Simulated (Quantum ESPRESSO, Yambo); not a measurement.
# BeTe (F-43m): Bethe-Salpeter spectra with Yambo, part 2 of 3

Aim: the absorption spectrum of BeTe (F-43m) with electron-hole interaction, and what each part of the kernel does.

Quantum ESPRESSO 7.5 and Yambo 5.3.0; PBE and many-body steps on it, plane waves. Known limits of the many-body steps: not at the basis limit; coarse k mesh; bindings not settled in the k mesh.

So far. Step 4 (Screening and self-energy, 4×4×4 mesh, 234 bands …): The gap on the mesh goes from 1.73 eV to 2.49 eV, a correction of +0.75 eV. Step 5 (Excitons): The lowest state lies at 3.976 eV, 0.347 eV under the direct gap.

## (6) Beyond Tamm-Dancoff

Level of this step: Bethe-Salpeter equation on PBE with a scissors shift with spin-orbit coupling, plane waves, norm-conserving pseudopotentials (Yambo).

Input file bse4.in:

```
optics
bss
bse
em1s
dipoles
rim_cut
RandQpts= 1000000
RandGvec= 1 RL
Chimod= "HARTREE"
BSKmod= "SEX"
BSEmod= "coupling"
BSSmod= "d"
BSENGexx= 30 Ry
BSENGBlk= 6 Ry
% BSEQptR
 1 | 1 |
%
% BSEBands
 25 | 34 |
%
% BEnRange
 0 | 8 | eV
%
% BDmRange
 0.1 | 0.1 | eV
%
BEnSteps= 161
% BLongDir
 1 | 0 | 0 |
%
% BndsRnXs
 1 | 122 |
%
NGsBlkXs= 6 Ry
% LongDrXs
 1 | 1 | 1 |
%
% KfnQP_E
 1.004 | 1.0 | 1.0 |
%
WRbsWF
```

Run with:

```console
OMP_NUM_THREADS=2 mpirun -n 2 yambo -F bse4.in -J bse4,bse3_W -C bse4 > bse4.log
```

Output:

```text
 Yambo, version 5.3.0

 [02] CORE Variables Setup
 =========================

  [... cell, symmetries and grids as in the set-up ...]

  [02.05] Energies & Occupations
  ==============================

  [X] === General ===
  [X] Electronic Temperature                        :  0.000000  0.000000 [eV K]
  [X] Bosonic    Temperature                        :  0.000000  0.000000 [eV K]
  [X] Finite Temperature mode                       : no
  [X] El. density                                   :  0.61673E+24 [cm-3]
  [X] Fermi Level                                   :  8.737735 [eV]

  [X] === Gaps and Widths ===
  [X] Conduction Band Min                           :  1.734287 [eV]
  [X] Valence Band Max                              :  0.000000 [eV]
  [X] Filled Bands                                  :  28
  [X] Empty Bands                                   :   29  234
  [X] Direct Gap                                    :  3.319578 [eV]
  [X] Direct Gap localized at k                     :  1
  [X] Indirect Gap                                  :  1.734287 [eV]
  [X] Indirect Gap between kpts                     :   1   7
  [X] Last valence band width                       :  3.339990 [eV]
  [X] 1st conduction band width                     :  3.211035 [eV]

 [03] Transferred momenta grid and indexing
 ==========================================

 IBZ Q-points                                      :   8
 BZ  Q-points                                      :   64

 K/Q-points units:
 rlu = crystal or reduced units; cc = cartesian coordinates; iku = interal k-units

 Q [1]          [rlu]:  0.000000  0.000000  0.000000
 Q [2]          [rlu]:  0.54651E-16  0.26895E-16  0.25000
 Q [3]          [rlu]: -0.10930E-15 -0.53790E-16 -0.50000
[...]
[K+QP] Valence Band Max                           :  0.000000 [eV]
  [K+QP] Filled Bands                               :  28
  [K+QP] Empty Bands                                :   29  234
  [K+QP] Direct Gap                                 :  4.323578 [eV]
  [K+QP] Direct Gap localized at k                  :  1
  [K+QP] Indirect Gap                               :  2.738287 [eV]
  [K+QP] Indirect Gap between kpts                  :   1   7
  [K+QP] Last valence band width                    :  3.339990 [eV]
  [K+QP] 1st conduction band width                  :  3.211035 [eV]

  [coarse-grid] Minimum Bare Gap        [ev]:  1.734287
  [coarse-grid] Minimum Gap Correction  [ev]:  1.004000

  Eqp @ K [1]
  -159.0260 -159.0260 -115.8425 -115.8425 -106.1346 -106.1346 -106.1346 -106.1346
  -100.6697 -100.6697  -37.3112  -37.3112  -37.3112  -37.3112  -35.8537  -35.8537
  -35.84585 -35.84585 -35.84585 -35.84585 -12.46975 -12.46975  -0.93533  -0.93533
[...]
Eqp @ K [2]
[...]
Eqp @ K [3]
[...]
Eqp @ K [4]
[...]
Eqp @ K [5]
[...]
[... 2 further k-points ...]
  Eqp @ K [8]
[...]
13.71863  13.71907  14.50534  14.82618  17.82508  17.83501  17.87940  17.94894
   18.24892  18.24953  18.88208  18.90835  20.11416  20.17717  20.97723  21.09264

 [06] Dipoles
 ============

  [06.01] Setup: observables and procedures
  =========================================

  [WARNING] [r,Vnl^pseudo] included in position and velocity dipoles.

  [WARNING] In case H contains other non local terms, these are neglected

 [07] Static Dielectric Matrix
 =============================

    [08.01.05.02] Main kernel loop
    ==============================

    [08.01.05.03] Wave-Function Phases
    ==================================

    [BSE] WF phases found       :  38.85417 [o/o]

   [08.01.06] BSE solver(s) @q1
   ============================

   [08.01.07] Diago Solver @q1
   ===========================

   [WARNING] Parallel non-herm diag not yet implemented. Switching to LK

 [11] Game Over & Game summary
```

This step gave:

| Item | Value |
| --- | --- |
| transitions in the window | 1536 |
| direct gap of the transition levels | 4.324 eV |
| lowest state | 4.000 eV |
| first strong exciton (over a fiftieth of the strongest listed) | 4.018 eV |
| binding of the lowest state below the direct gap | 0.3235 eV |
| Coulomb term of one mesh cell | 0.3146 eV |

The binding is 1.0 times the screened Coulomb term of one mesh cell (0.31 eV), so it is not shown settled.

The lowest state lies at 4.000 eV, 0.323 eV under the direct gap.

The ε₂ has structure finer than the step of the table below, so its rows give means over 0.5 eV, whole bins alone (the curve runs from 0 to 8 eV). Peaks (eV: height): BSE 4.35: 32.8, 4.70: 38.2, 5.15: 21.9, 5.50: 39.6, 6.20: 10.2; no electron-hole interaction 5.95: 75.2.

Field along x; broadening 0.1 eV; transition window only. Limits: finite bands, cutoff and mesh; coarse k mesh; exciton not shown settled in the k mesh. The ε₂ by photon energy; means over each step:

```
photon energy (eV)     BSE  no electron-hole interaction
               0.5  0.0320                        0.0222
               1.0  0.0688                        0.0470
               1.5   0.117                        0.0774
               2.0   0.190                         0.119
               2.5   0.317                         0.182
               3.0   0.600                         0.294
               3.5    1.64                         0.548
               4.0    14.3                          1.94
               4.5    27.7                          10.9
               5.0    22.9                          17.4
               5.5    24.7                          18.0
               6.0    6.82                          40.2
               6.5    4.92                          12.4
               7.0    2.56                          7.55
               7.5    1.37                          2.83
```

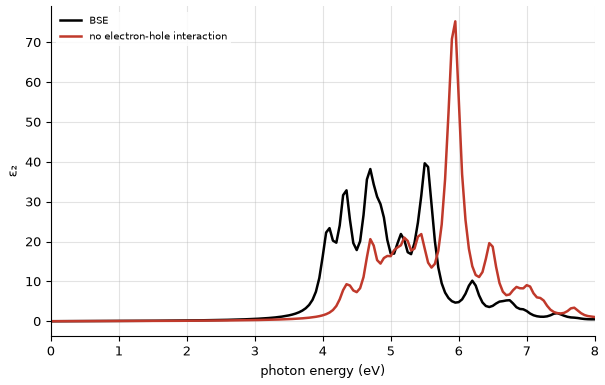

ε₂, plotted against photon energy.

## (7) Finite momentum (q 2)

Input file bse5.in:

```
optics
bss
bse
em1s
dipoles
rim_cut
RandQpts= 1000000
RandGvec= 1 RL
Chimod= "HARTREE"
BSKmod= "SEX"
BSEmod= "resonant"
BSSmod= "d"
BSENGexx= 30 Ry
BSENGBlk= 6 Ry
% BSEQptR
 2 | 2 |
%
% BSEBands
 25 | 34 |
%
% BEnRange
 0 | 7 | eV
%
% BDmRange
 0.1 | 0.1 | eV
%
BEnSteps= 141
% BLongDir
 1 | 0 | 0 |
%
% BndsRnXs
 1 | 122 |
%
NGsBlkXs= 6 Ry
% LongDrXs
 1 | 1 | 1 |
%
% KfnQP_E
 1.004 | 1.0 | 1.0 |
%
WRbsWF
```

Run with:

```console
OMP_NUM_THREADS=2 mpirun -n 2 yambo -F bse5.in -J bse5,bse3_W -C bse5 > bse5.log
```

Output:

```text
 Yambo, version 5.3.0

 [02] CORE Variables Setup
 =========================

  [... cell, symmetries and grids as in the set-up ...]

  [02.05] Energies & Occupations
  ==============================

  [X] === General ===
  [X] Electronic Temperature                        :  0.000000  0.000000 [eV K]
  [X] Bosonic    Temperature                        :  0.000000  0.000000 [eV K]
  [X] Finite Temperature mode                       : no
  [X] El. density                                   :  0.61673E+24 [cm-3]
  [X] Fermi Level                                   :  8.737735 [eV]

  [X] === Gaps and Widths ===
  [X] Conduction Band Min                           :  1.734287 [eV]
  [X] Valence Band Max                              :  0.000000 [eV]
  [X] Filled Bands                                  :  28
  [X] Empty Bands                                   :   29  234
  [X] Direct Gap                                    :  3.319578 [eV]
  [X] Direct Gap localized at k                     :  1
  [X] Indirect Gap                                  :  1.734287 [eV]
  [X] Indirect Gap between kpts                     :   1   7
  [X] Last valence band width                       :  3.339990 [eV]
  [X] 1st conduction band width                     :  3.211035 [eV]

 [03] Transferred momenta grid and indexing
 ==========================================

 IBZ Q-points                                      :   8
 BZ  Q-points                                      :   64

 K/Q-points units:
 rlu = crystal or reduced units; cc = cartesian coordinates; iku = interal k-units

 Q [1]          [rlu]:  0.000000  0.000000  0.000000
 Q [2]          [rlu]:  0.54651E-16  0.26895E-16  0.25000
 Q [3]          [rlu]: -0.10930E-15 -0.53790E-16 -0.50000
[...]
[K+QP] El. density                                :  0.61673E+24 [cm-3]
  [K+QP] Fermi Level                                :  0.000000 [eV]

  [K+QP] === Gaps and Widths ===
  [K+QP] Conduction Band Min                        :  2.738287 [eV]
  [K+QP] Valence Band Max                           :  0.000000 [eV]
  [K+QP] Filled Bands                               :  28
  [K+QP] Empty Bands                                :   29  234
  [K+QP] Direct Gap                                 :  4.323578 [eV]
  [K+QP] Direct Gap localized at k                  :  1
  [K+QP] Indirect Gap                               :  2.738287 [eV]
  [K+QP] Indirect Gap between kpts                  :   1   7
  [K+QP] Last valence band width                    :  3.339990 [eV]
  [K+QP] 1st conduction band width                  :  3.211035 [eV]

  [coarse-grid] Minimum Bare Gap        [ev]:  1.734287
  [coarse-grid] Minimum Gap Correction  [ev]:  1.004000

  Eqp @ K [1]
  -159.0260 -159.0260 -115.8425 -115.8425 -106.1346 -106.1346 -106.1346 -106.1346
  -100.6697 -100.6697  -37.3112  -37.3112  -37.3112  -37.3112  -35.8537  -35.8537
  -35.84585 -35.84585 -35.84585 -35.84585 -12.46975 -12.46975  -0.93533  -0.93533
[...]
Eqp @ K [2]
[...]
Eqp @ K [3]
[...]
Eqp @ K [4]
[...]
Eqp @ K [5]
[...]
[... 2 further k-points ...]
  Eqp @ K [8]
[...]
13.71863  13.71907  14.50534  14.82618  17.82508  17.83501  17.87940  17.94894
   18.24892  18.24953  18.88208  18.90835  20.11416  20.17717  20.97723  21.09264

 [06] Dipoles
 ============

  [06.01] Setup: observables and procedures
  =========================================

  [WARNING] [r,Vnl^pseudo] included in position and velocity dipoles.

  [WARNING] In case H contains other non local terms, these are neglected

 [07] Static Dielectric Matrix
 =============================

    [08.01.05.02] Main kernel loop
    ==============================

   [08.01.06] BSE solver(s) @q2
   ============================

   [08.01.07] Diago Solver @q2
   ===========================

 [11] Game Over & Game summary
```

This step gave:

```
transitions in the window                                      : 1536
lowest state                                                   : 3.668 eV
first strong exciton (over a fiftieth of the strongest listed) : 3.713 eV
```

The lowest state lies at 3.668 eV.

The ε₂ has structure finer than the step of the table below, so its rows give means over 0.5 eV, whole bins alone (the curve runs from 0 to 7 eV). Peaks (eV: height): BSE 4.90: 3.56, 6.40: 11.3, 6.80: 10.8.

Longitudinal response along q; broadening 0.1 eV; transition window only; momentum transfer q number 2. Limits: finite bands, cutoff and mesh; coarse k mesh; exciton not shown settled in the k mesh. The ε₂ by photon energy; means over each step:

```
photon energy (eV)     BSE  no electron-hole interaction
               0.5  0.0217                        0.0179
               1.0  0.0261                        0.0211
               1.5  0.0321                        0.0253
               2.0  0.0409                        0.0311
               2.5  0.0551                        0.0397
               3.0  0.0856                        0.0543
               3.5   0.363                        0.0950
               4.0   0.575                         0.448
               4.5   0.979                         0.453
               5.0    2.35                          1.30
               5.5    2.16                          1.33
               6.0    3.90                          1.47
               6.5    10.0                          4.26
```

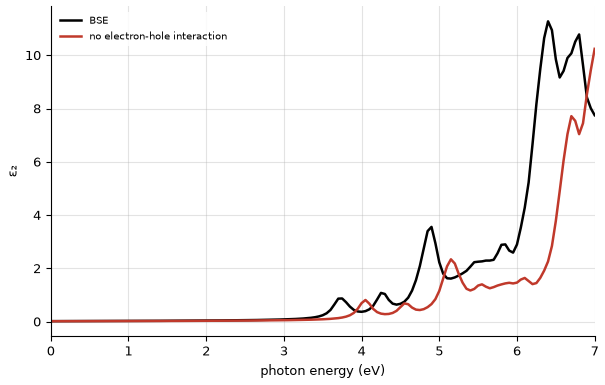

ε₂ against photon energy.

## (8) Finite momentum (q 3)

bse6.in, as its differences from bse5.in of step 7:

```diff
@@ -15,3 +15,3 @@
 % BSEQptR
- 2 | 2 |
+ 3 | 3 |
 %
```

Run with:

```console
OMP_NUM_THREADS=2 mpirun -n 2 yambo -F bse6.in -J bse6,bse3_W -C bse6 > bse6.log
```

Output:

```text
 Yambo, version 5.3.0

 [02] CORE Variables Setup
 =========================

  [... cell, symmetries and grids as in the set-up ...]

  [02.05] Energies & Occupations
  ==============================

  [X] === General ===
  [X] Electronic Temperature                        :  0.000000  0.000000 [eV K]
  [X] Bosonic    Temperature                        :  0.000000  0.000000 [eV K]
  [X] Finite Temperature mode                       : no
  [X] El. density                                   :  0.61673E+24 [cm-3]
[...]
18.24892  18.24953  18.88208  18.90835  20.11416  20.17717  20.97723  21.09264

 [06] Dipoles
 ============

  [06.01] Setup: observables and procedures
  =========================================

  [WARNING] [r,Vnl^pseudo] included in position and velocity dipoles.

  [WARNING] In case H contains other non local terms, these are neglected

 [07] Static Dielectric Matrix
 =============================

    [08.01.05.02] Main kernel loop
    ==============================

   [08.01.06] BSE solver(s) @q3
   ============================

   [08.01.07] Diago Solver @q3
   ===========================

 [11] Game Over & Game summary
```

This step gave:

```
transitions in the window                                      : 1536
lowest state                                                   : 3.450 eV
first strong exciton (over a fiftieth of the strongest listed) : 3.492 eV
```

The lowest state lies at 3.450 eV.

## (9) RPA with local fields (no direct term)

Input file bse7.in:

```
optics
bss
bse
em1s
dipoles
rim_cut
RandQpts= 1000000
RandGvec= 1 RL
Chimod= "HARTREE"
BSKmod= "HARTREE"
BSEmod= "resonant"
BSSmod= "h"
BSENGexx= 30 Ry
BSENGBlk= 6 Ry
% BSEQptR
 1 | 1 |
%
% BSEBands
 23 | 36 |
%
% BEnRange
 0 | 9 | eV
%
% BDmRange
 0.1 | 0.1 | eV
%
BEnSteps= 181
% BLongDir
 1 | 0 | 0 |
%
% BndsRnXs
 1 | 122 |
%
NGsBlkXs= 6 Ry
% LongDrXs
 1 | 1 | 1 |
%
% KfnQP_E
 1.004 | 1.0 | 1.0 |
%
BSHayTrs= -0.02
```

Run with:

```console
OMP_NUM_THREADS=2 mpirun -n 2 yambo -F bse7.in -J bse7,bse3_W -C bse7 > bse7.log
```

Output:

```text
 Yambo, version 5.3.0

 [02] CORE Variables Setup
 =========================

  [... cell, symmetries and grids as in the set-up ...]

  [02.05] Energies & Occupations
  ==============================

  [X] === General ===
  [X] Electronic Temperature                        :  0.000000  0.000000 [eV K]
  [X] Bosonic    Temperature                        :  0.000000  0.000000 [eV K]
  [X] Finite Temperature mode                       : no
  [X] El. density                                   :  0.61673E+24 [cm-3]
[...]
=========================

  [08.03] Haydock Solver in the optics basis @q1 using the hermitian scheme
  =========================================================================

  Accuracy (requested)      : -0.020000 [o/o]

  [WARNING] [EPS_extend] Possible inaccuracy in the EPS prolungation

  [WARNING] [EPS_extend] Possible inaccuracy in the EPS prolungation

  [WARNING] [EPS_extend] Possible inaccuracy in the EPS prolungation

  [WARNING] [EPS_extend] Possible inaccuracy in the EPS prolungation

  [WARNING] [EPS_extend] Possible inaccuracy in the EPS prolungation

  [WARNING] [EPS_extend] Possible inaccuracy in the EPS prolungation
  Iterations                :   62

 [11] Game Over & Game summary
```

Numbers from this step:

```
transitions in the window           : 3072
direct gap of the transition levels : 4.324 eV
```

## (10) Window without empty bands

Input file bse8.in:

```
optics
bss
bse
em1s
dipoles
rim_cut
RandQpts= 1000000
RandGvec= 1 RL
Chimod= "HARTREE"
BSKmod= "SEX"
BSEmod= "resonant"
BSSmod= "d"
BSENGexx= 30 Ry
BSENGBlk= 6 Ry
% BSEQptR
 1 | 1 |
%
% BSEBands
 27 | 28 |
%
% BEnRange
 0 | 7 | eV
%
% BDmRange
 0.1 | 0.1 | eV
%
BEnSteps= 141
% BLongDir
 1 | 0 | 0 |
%
% BndsRnXs
 1 | 122 |
%
NGsBlkXs= 6 Ry
% LongDrXs
 1 | 1 | 1 |
%
% KfnQP_E
 1.004 | 1.0 | 1.0 |
%
WRbsWF
```

Run with:

```console
OMP_NUM_THREADS=2 mpirun -n 2 yambo -F bse8.in -J bse8,bse3_W -C bse8 > bse8.log
```

Output:

```text
 Yambo, version 5.3.0

 [02] CORE Variables Setup
 =========================

  [... cell, symmetries and grids as in the set-up ...]

  [02.05] Energies & Occupations
  ==============================

  [X] === General ===
  [X] Electronic Temperature                        :  0.000000  0.000000 [eV K]
  [X] Bosonic    Temperature                        :  0.000000  0.000000 [eV K]
  [X] Finite Temperature mode                       : no
  [X] El. density                                   :  0.61673E+24 [cm-3]
  [X] Fermi Level                                   :  8.737735 [eV]

  [X] === Gaps and Widths ===
  [X] Conduction Band Min                           :  1.734287 [eV]
  [X] Valence Band Max                              :  0.000000 [eV]
  [X] Filled Bands                                  :  28
  [X] Empty Bands                                   :   29  234
  [X] Direct Gap                                    :  3.319578 [eV]
  [X] Direct Gap localized at k                     :  1
  [X] Indirect Gap                                  :  1.734287 [eV]
  [X] Indirect Gap between kpts                     :   1   7
  [X] Last valence band width                       :  3.339990 [eV]
  [X] 1st conduction band width                     :  3.211035 [eV]

 [03] Transferred momenta grid and indexing
 ==========================================

 IBZ Q-points                                      :   8
 BZ  Q-points                                      :   64

 K/Q-points units:
 rlu = crystal or reduced units; cc = cartesian coordinates; iku = interal k-units

 Q [1]          [rlu]:  0.000000  0.000000  0.000000
 Q [2]          [rlu]:  0.54651E-16  0.26895E-16  0.25000
 Q [3]          [rlu]: -0.10930E-15 -0.53790E-16 -0.50000
[...]
[K+QP] El. density                                :  0.61673E+24 [cm-3]
  [K+QP] Fermi Level                                :  0.000000 [eV]

  [K+QP] === Gaps and Widths ===
  [K+QP] Conduction Band Min                        :  1.734287 [eV]
  [K+QP] Valence Band Max                           :  0.000000 [eV]
  [K+QP] Filled Bands                               :  28
  [K+QP] Empty Bands                                :   29  234
  [K+QP] Direct Gap                                 :  3.319578 [eV]
  [K+QP] Direct Gap localized at k                  :  1
  [K+QP] Indirect Gap                               :  1.734287 [eV]
  [K+QP] Indirect Gap between kpts                  :   1   7
  [K+QP] Last valence band width                    :  3.339990 [eV]
  [K+QP] 1st conduction band width                  :  3.211035 [eV]

  [coarse-grid] Minimum Bare Gap        [ev]:  1.734287
  [coarse-grid] Minimum Gap Correction  [ev]:  0.000000

  Eqp @ K [1]
  -159.0260 -159.0260 -115.8425 -115.8425 -106.1346 -106.1346 -106.1346 -106.1346
  -100.6697 -100.6697  -37.3112  -37.3112  -37.3112  -37.3112  -35.8537  -35.8537
  -35.84585 -35.84585 -35.84585 -35.84585 -12.46975 -12.46975  -0.93533  -0.93533
[...]
Eqp @ K [2]
[...]
Eqp @ K [3]
[...]
Eqp @ K [4]
[...]
Eqp @ K [5]
[...]
[... 2 further k-points ...]
  Eqp @ K [8]
[...]
12.71463  12.71507  13.50134  13.82218  16.82108  16.83101  16.87540  16.94494
   17.24492  17.24553  17.87808  17.90435  19.11016  19.17317  19.97323  20.08864

 [06] Dipoles
 ============

  [06.01] Setup: observables and procedures
  =========================================

  [WARNING] [r,Vnl^pseudo] included in position and velocity dipoles.

  [WARNING] In case H contains other non local terms, these are neglected

 [07] Static Dielectric Matrix
 =============================

 [RD./bse3_W//ndb.em1s_fragment_1]-----------------------------------------------

[ERROR] STOP signal received while in[08.01.01] Transition pre-analysis @q1
[ERROR] The whole BSE has zero dimension !
```

The run stopped with an error.

The program's words: [ERROR] STOP signal received while in[08.01.01] Transition pre-analysis @q1 [ERROR] The whole BSE has zero dimension !

The fault put into this input: window without empty bands.

(Continued in part 3 of 3.)

[Paths, hosts, dates, memory and timing lines, banners, echoed tables and standing remarks are left out of the program output.]

[Logs are printed without paths, hosts, clocks, repeated set-up lines and the standing remarks that a program may print on its own settings, such as how far it seeks lower states.]

[Runs of the session that timed out or met a known fault of the program may be left out.]

[Hosts, paths, dates, database ids (printed as entryN), source tags and the programs' standing remarks are cut or masked in the printed files.]
